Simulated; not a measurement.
# La2O3 (P-3m1): Ge_O, q = −1, part 2 of 2

How does the lattice of La2O3 (P-3m1) respond to Ge_O at charge −1, and which states lie at the filling edge? The model is a cell of 40 host atoms with 1 O taken out and 1 Ge put in.

Plane-wave PAW DFT, PBEsol; relaxation and single points of a defect supercell at fixed charge in a uniform background.

So far: Starting point; Geometry, PBEsol.

### Step 2. Geometry, PBEsol (continued)

Level of this step: plane-wave PAW DFT, PBEsol; relaxation of all atoms of a defect supercell at fixed charge in a uniform background.

Relaxation path (22 of 27):

| step | energy less that of the first step (eV) | largest force component (eV/Å) |
| --- | --- | --- |
| 1 | 0.0000 | 5.8452 |
| 2 | -2.6794 | 0.9170 |
| 3 | -3.2730 | 0.7955 |
| 5 | -3.5087 | 0.1588 |
| 6 | -3.5213 | 0.0714 |
| 7 | -3.5162 | 0.2649 |
| 8 | -3.5290 | 0.0259 |
| 10 | -3.5291 | 0.1780 |
| 11 | -3.5326 | 0.0323 |
| 12 | -3.5354 | 0.0951 |
| 13 | -3.5567 | 0.2801 |
| 15 | -3.5883 | 0.3858 |
| 16 | -3.6229 | 0.6176 |
| 17 | -3.6769 | 0.3005 |
| 18 | -3.7066 | 0.2309 |
| 20 | -3.7538 | 0.1460 |
| 21 | -3.7652 | 0.2299 |
| 22 | -3.7729 | 0.1371 |
| 23 | -3.7772 | 0.0590 |
| 25 | -3.7790 | 0.0207 |
| 26 | -3.7785 | 0.0266 |
| 27 | -3.7793 | 0.0080 |

Relaxation steps 7, 10, 14, 26 were tried and not accepted.

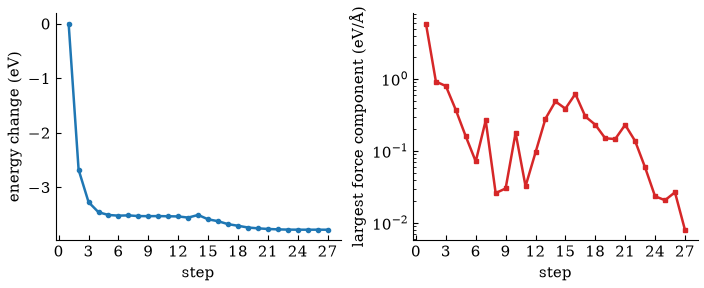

Energy and largest force along the relaxation.

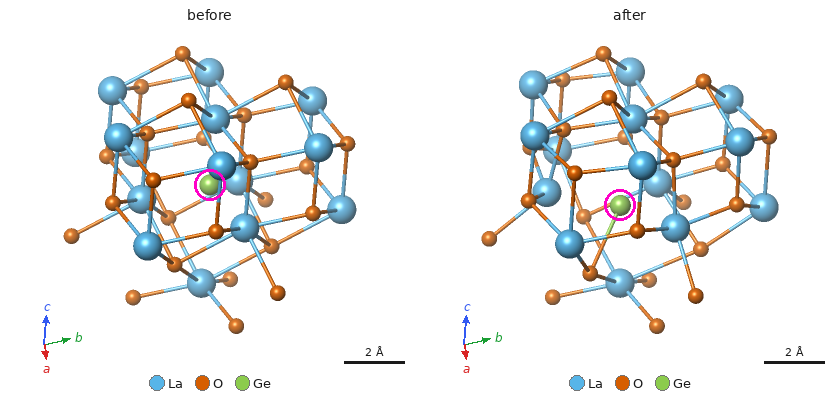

Before and after: the atoms that start within 5 Å of the centre. Ge18, which moves most, is ringed if it is among them.

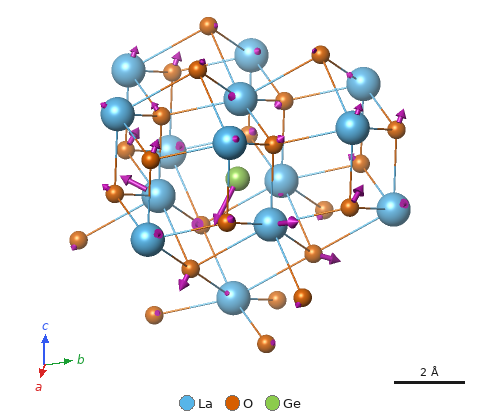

Displacements in the relaxation from the typed sites near the centre, exaggerated, the mean shift taken out; the longest in the cell stands for 0.78 Å.

The atoms that moved most (Å, from the sites as typed, ahead of the random displacement, the mean shift of all atoms taken out):

| atom | dx | dy | dz | length |
| --- | --- | --- | --- | --- |
| Ge18 | 0.474 | -0.276 | -0.554 | 0.779 |
| La7 | -0.133 | -0.477 | 0.177 | 0.526 |
| La37 | 0.341 | 0.353 | 0.174 | 0.521 |
| O20 | -0.347 | -0.105 | -0.106 | 0.378 |
| O30 | -0.078 | 0.351 | -0.108 | 0.376 |
| O28 | -0.249 | 0.144 | 0.235 | 0.371 |
| O40 | 0.199 | -0.113 | -0.233 | 0.327 |
| O29 | -0.114 | 0.067 | 0.223 | 0.260 |

The relaxed structure:

```xyz
40
Lattice="7.8117 0.0000 0.0000 -3.9059 6.7651 0.0000 0.0000 0.0000 12.0827" Properties=species:S:1:pos:R:3 pbc="T T T"
La    1.9663    1.1477    4.5221
La   -0.0291    2.2776    1.4931
O     1.9246    1.1266    2.0811
O    -0.0798    2.2796    3.8995
O     0.0866   -0.0530    0.0189
La    1.9481    1.0320   10.6623
La   -0.1422    1.7817    7.7026
O     1.9446    1.0101    8.2686
O    -0.0729    2.1530   10.0661
O     0.0619   -0.0372    5.9828
La    0.0308    4.4910    4.5922
La   -1.9510    5.6345    1.5016
O     0.0169    4.4981    2.1363
O    -1.9376    5.6277    3.9044
O    -1.9363    3.4415    0.0163
La    0.1121    4.4434   10.6622
La   -1.9657    5.6400    7.4675
Ge    0.4645    4.2374    7.6279
O    -1.8251    5.5618    9.9242
O    -2.3089    3.2813    5.9363
La    5.7279    1.2018    4.5164
La    3.8220    2.3027    1.4117
O     5.8232    1.1467    2.0172
O     3.8545    2.2839    3.6987
O     3.8594   -0.0485    0.0161
La    5.7592    1.1830   10.7826
La    3.7171    2.3627    7.5399
O     5.6007    1.2747    8.4160
O     3.7823    2.3256   10.1682
O     3.8186    0.3544    5.9344
La    3.8943    4.4869    4.5215
La    1.9171    5.6488    1.4932
O     3.8903    4.5327    2.0814
O     1.8894    5.6936    3.8994
O     1.8678    3.4325    0.0754
La    3.9824    4.5611   10.6618
La    2.2849    5.9939    7.6991
O     3.9979    4.5743    8.2685
O     2.0011    5.7495   10.0634
O     2.1433    3.2726    5.8098
```

The largest force component ends at 0.0080 eV/Å, within the tolerance of 0.01 eV/Å. The energy fell by 3.78 eV, counted from the randomly displaced start.

Neighbours of Ge18 at the end:

| atom | distance (Å) |
| --- | --- |
| La7 | 2.531 |
| La37 | 2.531 |
| O40 | 2.656 |
| La17 | 2.810 |
| La16 | 3.062 |
| La11 | 3.077 |
| O9 | 3.252 |
| O39 | 3.253 |

### Step 3. Levels and charges at this geometry

This run also reports how far each state near the gap is spread, and the spin density at the nuclei.

File qm1_M1.point/input.yaml:

```yaml
crystal:
  checkpoint: "../qm1_M1.relax.run"
  host: checkpoint
total_charge: -1
basis:
  ecutwfc: 420
  xc_grid: 2
hamiltonian:
  xc: pbesol
kpoints:
  mp_grid: { grid: [1, 1, 1], shift: [0.25, 0.25, 0.25] }
magnetization:
  spin_polarized: true
  initial_magnetization: 1
  spin_locking: { lock_magnetization: hard }
scf:
  occupations: { method: fermi_dirac, width: 0.01 }
  max_iter: 80
output:
  forces: true
  eigenvalues: true
  charged_corrections:
    epsilon: [4.91, 4.91, 4.84]
    static_epsilon: [26.37, 26.37, 27.12]
    defect_position: [0.333333, 0.666667, 0.677055]
  eigenstates: { localisation: true }
  populations: true
  efg: {}
checkpoint:
  read: "../qm1_M1.relax.run"
  write: "../qm1_M1.point.run"
  compress: false
  write_wavefunctions: false
  write_every: 100000
```

Command:

```bash
$ dft run input.yaml --threads 2 --pin off --max-ram 3768MiB --backend cpu --events-out ev --progress --plain --runs-dir out
```

Numbers of over 12 decimals in the logs are rounded to 6 here.

The log of the run:

```text
[...]
crystal.checkpoint: the structure is that of <dir>, a `relax` run, at its step 27: its result, under pbesol at a charge of -1 e; 40 atoms read, 0 with a starting moment; crystal.structure_sha256 for this input is
La: projections on atomic orbitals take those of the free atom [Kr 4d10] 4f0 5s2 5p6 5d1 6s2, of charge +0.00 (hamiltonian.pseudopotentials.projection_atoms); the dataset's partial waves leave at most 1.9e-5 of an orbital's norm unspanned inside its sphere
La: output.efg is read without spin–orbit coupling, which moves field gradients at and beside such atoms by some per cent and up to a factor of two; PAW files take it under magnetization.noncollinear and magnetization.spin_orbit
[...]
Crystal: 40 atoms, lattice volume = 638.538 Å³
Basis set: ecut = 420 eV, 12383 PW (Γ), exchange–correlation on 108×108×162 points (8 copies of the dense FFT grid, shifted against one another)
Bands: 205, of which v1, the nominal top of the filled ones, is band 165 counted from 1 (164 counted from 0)
Symmetry: 1 space group operations
[...]
k-points: 1
[...]
Stability of the state it starts from, as read at its close in the collinear treatment: not read negative (Ritz values of 1 − χ₀K, real part plus size of imaginary part, from 1.1 to 1.4, by its mixing steps under no symmetry); [...]
Starting moments: Σ|m| = 1 μB on 40 of 40 sites; this step starts from the density that it was given
[...]
iter 1 solved again at ethr=5.05e-12 eV; its pass at ethr=3.10e-3 eV (dr2=1.66e-8 eV) is discarded
[...]
SCF iter   2: F=-115790.961134 eV  HF=-115790.961134 eV  |F-HF|=5.21e-9  |Δ(HF+E_count)|=   3.04e-9  Δρ=6.53e-7 (↑6.19e-7 ↓6.53e-7)  dr2=8.61e-9  dr2_m=1.25e-10  M=1.000 μB ∫|m|=1.095 μB  ethr=5.05e-12  ⟨swp⟩=2.5  Hψ=772  notcnv=0
SCF 1 converged in 2 iterations: F = -115790.961134 eV  dr2 = 8.61e-9
[...]
SCF converged after 2 iterations
Magnetization: 1.0000 μB (165.0000 up, 164.0000 down)
Absolute magnetization: 1.1011 μB (∫|ρ↑−ρ↓|, with the PAW one-centre terms)
[...]
Per-site moments (μB) at R_I (Å): [(0.00338619, 0.970382), (0.000147653, 0.953796), (0.000112869, 0.961330), [... 37 left out ...]
Free energy (F): -115790.961134 eV
[...]
Internal energy: -115790.961134 eV  (E = F + TS)
E sigma→0 (E₀):  -115790.961134 eV
Fermi energy:    12.399417 (↑ 12.946073, ↓ 12.295492) eV
[...]
--- Forces (eV/Å), atoms counted from 1 ---
  atom   1  La     0.00202639     0.00092842     0.00228233
  atom   2  La    -0.00080727    -0.00230280    -0.00016115
  [... 4 atoms left out ...]
  atom   7  La    -0.00020473     0.00044861     0.00456171
  [... 1 atom left out ...]
  atom   9  O     -0.00185928     0.00276968    -0.00076543
  [... 6 atoms left out ...]
  atom  16  La    -0.00185259    -0.00433532    -0.00488391
  atom  17  La     0.00322264     0.00318417     0.00303098
  atom  18  Ge     0.00201805     0.00471484     0.00162649
  atom  19  O      0.00124929     0.00115456     0.00424463
  [... 10 atoms left out ...]
  atom  30  O     -0.00419650     0.00294474    -0.00299898
  [... 6 atoms left out ...]
  atom  37  La    -0.00432817     0.00243778     0.00339011
  [... 1 atom left out ...]
  atom  39  O      0.00198851     0.00188846    -0.00245121
  atom  40  O      0.00173497    -0.00273774    -0.00351559
  max |Σ_I F_I| component: 1.07e-5 eV/Å
--- PAW observables at the nuclei: V_zz in 10²¹ V/m², potentials from the cell's mean, atoms counted from 1 ---
  [... 12 lines on atoms farther from the defect left out ...]
  atom   7  La V_zz =   +24.695168   η = 0.5253   by run symmetry: allowed
            electrostatic potential = -9879.459218 V   contact ρ = 2244042.957271 e/Å³   contact ρ_s (e/Å³): all electrons +0.145981, valence +0.221205
  [... 2 lines on atoms farther from the defect left out ...]
  atom   9  O  V_zz =    -1.549756   η = 0.7805   by run symmetry: allowed
[...]
atom  16  La V_zz =   +17.695982   η = 0.2308   by run symmetry: allowed
[...]
atom  17  La V_zz =   +10.427495   η = 0.8501   by run symmetry: allowed
[...]
atom  18  Ge V_zz =   +24.615192   η = 0.1153   by run symmetry: allowed
[...]
atom  19  O  V_zz =    +1.240654   η = 0.1390   by run symmetry: allowed
[...]
atom  30  O  V_zz =    +1.060148   η = 0.9988   by run symmetry: allowed
[...]
atom  37  La V_zz =   +24.397637   η = 0.5281   by run symmetry: allowed
[...]
atom  39  O  V_zz =    -1.544503   η = 0.7671   by run symmetry: allowed
[...]
atom  40  O  V_zz =    +2.375123   η = 0.6854   by run symmetry: allowed
[...]
F Makov-Payne    = n/a  (the rows are of the electrons' constant alone; dft place-levels tells what screens the charge)
[...]
--- Band table (eV) ---
[...]
--- Löwdin populations: 40 sites ---
  site symbol       q [e]    m [muB]
     0     La     10.2397     0.0070
     1     La     10.2367     0.0007
  [... 4 atoms left out ...]
     6     La     10.5772     0.0708
  [... 1 atom left out ...]
     8      O      6.4531     0.0026
  [... 6 atoms left out ...]
    15     La     10.2897     0.0815
    16     La     10.3267     0.1127
    17     Ge     14.0480     0.4128
    18      O      6.4713     0.0074
  [... 10 atoms left out ...]
    29      O      6.6072    -0.0002
  [... 6 atoms left out ...]
    36     La     10.5770     0.0705
  [... 1 atom left out ...]
    38      O      6.4528     0.0024
    39      O      6.5650     0.1455
  spilling = 0.002142 (of n_electrons = 329.000000)
```

The job ended after 38 s (2 threads of Arm Neoverse V2, shared host; peak memory 1.6 GiB).

From eigenstates.tsv, first k-point; energies on the run's zero. The participation number counts the atoms that a state is spread over, of 40; bands count from 0.

| spin | band | energy (eV) | occupation | participation | largest share on | share |
| --- | --- | --- | --- | --- | --- | --- |
| down | 158 | 9.932 | 1.00 | 14.3 | O5 | 0.18 |
| down | 159 | 9.973 | 1.00 | 19.1 | O3 | 0.09 |
| down | 160 | 9.985 | 1.00 | 18.4 | O20 | 0.12 |
| down | 161 | 9.998 | 1.00 | 16.7 | O30 | 0.12 |
| down | 162 | 11.755 | 1.00 | 5.4 | Ge18 | 0.36 |
| down | 163 | 11.926 | 1.00 | 4.2 | Ge18 | 0.47 |
| down | 164 | 12.665 | 0.00 | 5.4 | Ge18 | 0.39 |
| down | 165 | 13.787 | 0.00 | 12.3 | La37 | 0.17 |
| down | 166 | 14.015 | 0.00 | 20.6 | La7 | 0.11 |
| down | 167 | 14.152 | 0.00 | 29.0 | La11 | 0.05 |
| down | 168 | 14.332 | 0.00 | 26.5 | La22 | 0.09 |
| up | 159 | 9.963 | 1.00 | 19.6 | O3 | 0.09 |
| up | 160 | 9.980 | 1.00 | 18.9 | O20 | 0.11 |
| up | 161 | 9.993 | 1.00 | 15.7 | O30 | 0.12 |
| up | 162 | 11.622 | 1.00 | 5.4 | Ge18 | 0.37 |
| up | 163 | 11.782 | 1.00 | 4.2 | Ge18 | 0.47 |
| up | 164 | 12.134 | 1.00 | 4.9 | Ge18 | 0.41 |
| up | 165 | 13.758 | 0.00 | 13.6 | La37 | 0.15 |
| up | 166 | 13.932 | 0.00 | 15.0 | La7 | 0.14 |
| up | 167 | 14.134 | 0.00 | 27.7 | La11 | 0.06 |
| up | 168 | 14.313 | 0.00 | 27.5 | La22 | 0.08 |
| up | 169 | 14.367 | 0.00 | 30.3 | La2 | 0.05 |

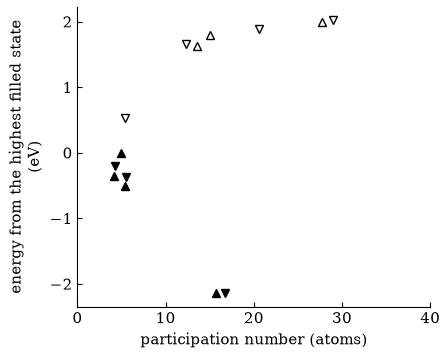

States next to the filling edge at the first k-point: energy against spread. Filled marks are occupied, open marks empty; triangles up and down are the spins.

Under PBEsol at one point at (¼, ¼, ¼), the highest filled state is spin up, spread over 5 of 40 atoms, and the lowest empty one, 0.53 eV above it, is spin down, spread over 5 of 40 atoms.

Löwdin populations of the atoms near the centre, and their excess over far atoms of the same element, which can also hold differences between inequivalent host sites (the log counts sites from 0):

| atom | distance from the centre (Å) | electrons | excess |
| --- | --- | --- | --- |
| Ge18 | 0.77 | 14.048 | - |
| La17 | 2.38 | 10.327 | 0.088 |
| La16 | 2.49 | 10.290 | 0.051 |
| O19 | 2.73 | 6.471 | -0.020 |
| La37 | 2.77 | 10.577 | 0.338 |
| La7 | 2.77 | 10.577 | 0.338 |
| O39 | 3.01 | 6.453 | -0.038 |
| O9 | 3.02 | 6.453 | -0.038 |

The largest moments in the atoms' spheres: Ge18 0.20, O40 0.13, La17 0.03, La37 0.02, La7 0.02, La16 0.02 μB.

Contact couplings A = (2/3) μ0 ge μB gN μN ρs / (2S h), for each element's most abundant magnetic isotope:

| atom | isotope | distance from the centre (Å) | contact spin density (e/Å³) | A (MHz) |
| --- | --- | --- | --- | --- |
| La17 | 139La | 2.38 | 1.89 | 177.8 |
| La16 | 139La | 2.49 | 0.671 | 63.3 |
| O40 | 17O | 3.43 | 0.602 | -54.0 |
| Ge18 | 73Ge | 0.77 | 1.25 | -29.0 |
| La11 | 139La | 3.59 | 0.227 | 21.4 |
| La37 | 139La | 2.77 | 0.164 | 15.4 |
| La7 | 139La | 2.77 | 0.146 | 13.8 |
| La1 | 139La | 5.34 | 0.0817 | 7.7 |
| La6 | 139La | 4.56 | 0.0677 | 6.4 |
| La31 | 139La | 5.34 | 0.0674 | 6.4 |

### Step 4. Results

```json
{
 "charge": "−1",
 "total moment": "1.00 μB, locked in the input",
 "energy gained in the first finished relaxation of this state as set up": "3.78 eV, from the randomly displaced start",
 "largest displacement from the ideal sites": "0.78 Å",
 "neighbours of Ge18": "La 2.53, La 2.53, O 2.66, La 2.81, La 3.06, La 3.08 Å",
 "move of Ge18 off its site": "0.78 Å",
 "highest filled state at the first k-point": "spin up, spread over 5 of 40 atoms",
 "lowest empty state at the first k-point": "0.53 eV above it, spin down, spread over 5 of 40 atoms",
 "largest contact hyperfine coupling": "178 MHz (139La, La17)"
}
```

**Reading.** At charge −1 the cell relaxes by 3.78 eV from its start (a figure that depends in part on that start) in its first finished relaxation; after the last one (PBEsol) atoms stand up to 0.78 Å from the ideal sites; at the first k-point the highest filled state is spread over 5 of 40 atoms and the lowest empty one lies 0.53 eV above it. The energy fell by 3.779 eV from the randomly displaced start; against the sites as typed, Ge18 ends farthest off, by 0.78 Å, once the mean shift is taken out. Ge18 ends 0.77 Å from where it was put, so the defect's name tells the start alone. Limits: one k-point off the zone centre stands for the whole zone; the images are only 7.8 Å apart; PBEsol makes the gap too small and tends to spread out bound carriers; spin–orbit coupling, which can matter with heavy atoms, is left out.

[Logs are printed without paths, hosts, clocks, repeated set-up lines and the standing remarks that a program may print on its own settings, such as how far it seeks lower states.]

[Hosts, paths, dates, database ids (printed as entryN), source tags and the programs' standing remarks are cut or masked in the printed files.]

[A defect's name tells the site on which it was built; relaxed atoms can leave that site.]

[For some hosts the program warned that the k-mesh of the response run may be too coarse for force constants and the static dielectric constant; such warnings are not shown here.]
